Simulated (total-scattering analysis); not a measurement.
# G(r) of liquid LiCl

Liquid LiCl at 1600 K, in a periodic box of 600 atoms; classical molecular dynamics, Lennard-Jones and Coulomb ion parameters for SPC/E (Joung and Cheatham, J. Phys. Chem. B 112, 9020 (2008)), full charges. The density is 1.06 g/cm³. All curves are averages over 8.4 ps. How it was made: 600 atoms placed at random at 1.3 g/cm³, melted at 1800 K for 8 ps, cooled at 100 K/ps. Whether it lies above its melting point isn't tested.

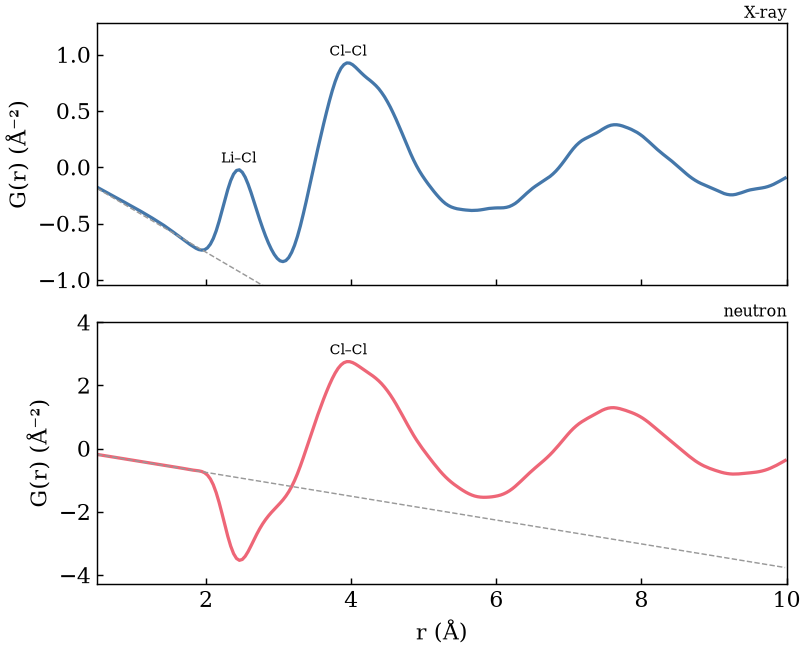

In the X-ray curve the peak at 2.45 Å comes mainly from Li–Cl pairs and that at 3.96 Å from Cl–Cl pairs. In the neutron curve the peak at 3.96 Å comes mainly from Cl–Cl pairs. Li–Cl has 26 % of the weight for X-rays at Q = 0 and −63 % for neutrons. The Li–Cl bonds show as a dip at 2.47 Å in the neutron curve, because Li scatters neutrons with a negative length. At small r no two atoms meet, and G(r) follows −4πρ₀r (dashed) with ρ₀ = 0.0300 atoms per Å³. Measured curves are checked by that slope. The curves include the broadening of a measurement up to Q = 18 Å⁻¹ with a Lorch window.

Values given without a source come from calculations.

Cost of the run (LAMMPS, dynamics of 29114 steps in all, LiCl, 600 atoms): 54 s of wall time on 1 thread of Arm Neoverse V2, shared host.
